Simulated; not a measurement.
# CdF₂: vibrational heat capacity

CdF₂ (space group Fm3̄m, No. 225); a = 5.298 Å. The phonons behind the curve were computed with LDA from displaced atoms in supercells that cover an 8 × 8 × 8 mesh of wavevectors (a plane-wave cutoff of 420 eV and 8 × 8 × 8 k-points for the unit cell), at the computed lattice constants.

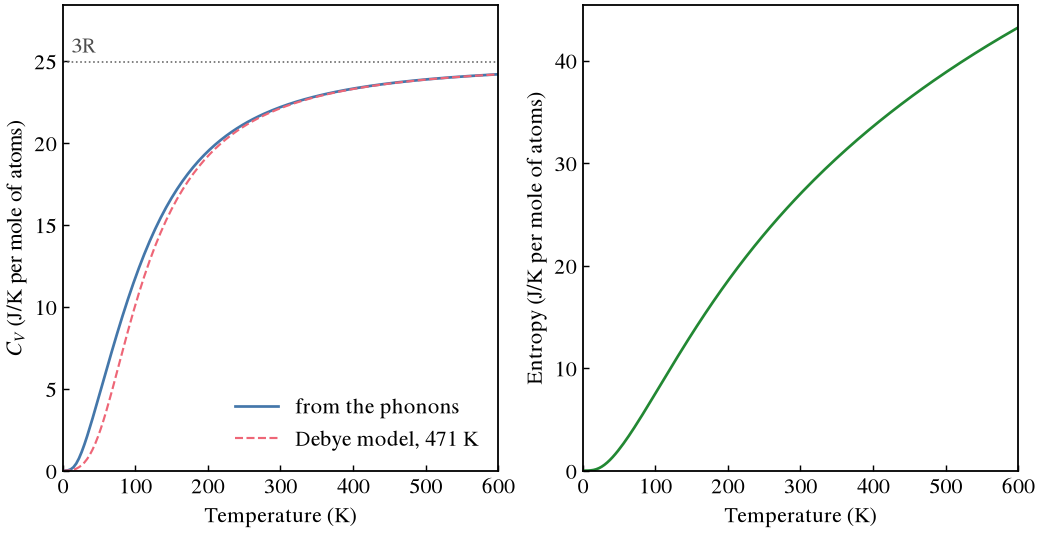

At 300 K the heat capacity is 22.2 J/K per mole of atoms, 89 % of the classical 3R = 24.9. Half of 3R is reached at 106 K and 90 % at 317 K. The highest phonon frequency is 413 cm⁻¹, which corresponds to 594 K: far below that temperature the stiffest modes are hardly excited. The dashed line is a Debye model with 471 K, taken from the second moment of the spectrum. It departs most near 60 K, where it is 2.5 J/K lower than the sum over the computed modes. The vibrational entropy at 300 K is 27.0 J/K per mole of atoms. The calculation is harmonic and at constant volume, so a measured heat capacity at constant pressure lies somewhat higher at high temperature.

Run time: 13 min on 1 × NVIDIA GB200 with 18 threads of Arm Neoverse V2, shared host (finite-displacement phonons and thermal conductivity, LDA, CdF2, 3 atoms in the unit cell, k-mesh 8×8×8, cutoff 420 eV, q-mesh 8×8×8, third-order supercell 4×4×4, dense mesh 21×21×21).
